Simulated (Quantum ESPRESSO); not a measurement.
# KI: electron bands

KI, cubic, space group Fm3̄m (No. 225); a = 7.066 Å. These bands were calculated in Quantum ESPRESSO with the PBE functional and spin–orbit coupling (a plane-wave cutoff of 1034 eV). Dots are the computed points. Zero is the top of the valence band.

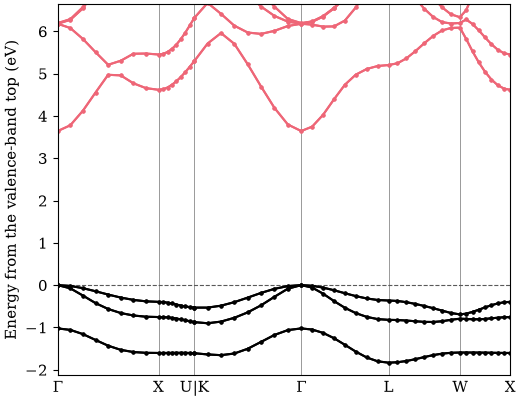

Both band edges lie at Γ on this path. The smallest gap on the path, 3.64 eV, is a vertical one to within 0.01 eV. The top valence bands (3 of them) reach down to −1.8 eV. PBE as a rule gives too small a gap, so the measured one is probably larger.

Measured cost of this study's runs, whether or not they are used above (Quantum ESPRESSO's pw.x, PBE, spin-orbit, KI, 2 atoms, cutoff 76 Ry), all on 4 MPI ranks of Arm Neoverse V1, shared host:

| run | k-mesh | wall time |
| --- | --- | --- |
| SCF | 6×6×6 | 52 s |
| bands at fixed density | – | 63 s |

Each time is that of one step. Some steps read the files of earlier runs, which need not all be listed here.

[This study's Quantum ESPRESSO runs used version 7.5.]
